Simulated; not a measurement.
System: GdSF, space group P4/nmm, 6 atoms in the cell.

```
Gd S F
1.0
     3.84242    0.00000    0.00000
     0.00000    3.84242    0.00000
     0.00000    0.00000    6.87567
Gd S F
2 2 2
Direct
  0.50000 0.00000 0.22950
  0.00000 0.50000 0.77050
  0.50000 0.00000 0.64500
  0.00000 0.50000 0.35500
  0.00000 0.00000 0.00000
  0.50000 0.50000 0.00000
```

DFT PBE, scalar-relativistic, plane waves, PAW, spin-polarised, 6×6×4 k mesh, 420 eV cutoff, Gaussian smearing of 0.1 eV.

How will the Gd f shell be filled?

Counting eigenvalues over 0.6 as filled, Gd has 7 filled f states (f⁷), 7 up and 0 down; the eigenvalues sum to 7.1.

The run may have settled in a state above the lowest, so this need not be the ground state. The k mesh is coarse for this system. Spin-orbit coupling is left out, which matters for Gd. Open shells can settle in several states, and this one need not be the lowest.

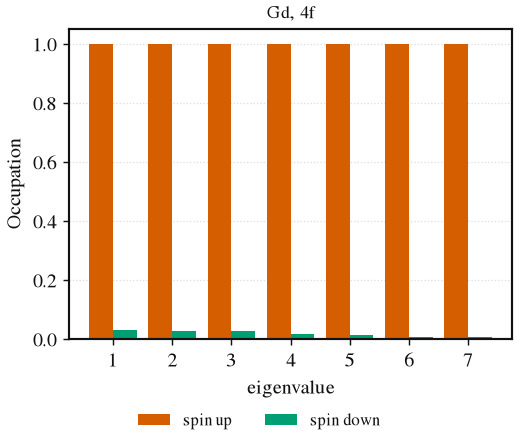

Eigenvalues of the local occupation matrix of the f shell (Löwdin-orthogonalised atomic projectors).

Run time: the PBE single point behind this (6 atoms in its input) took 4.4 s on 8 threads of AMD EPYC 7R43 (Zen 3), with a peak memory of 0.75 GiB. Command: `dft run input.yaml --threads 8 --pin off --max-ram 14336MiB --backend cpu --events-out ev --progress --plain --runs-dir out`. The host was shared, and the program was a development build.
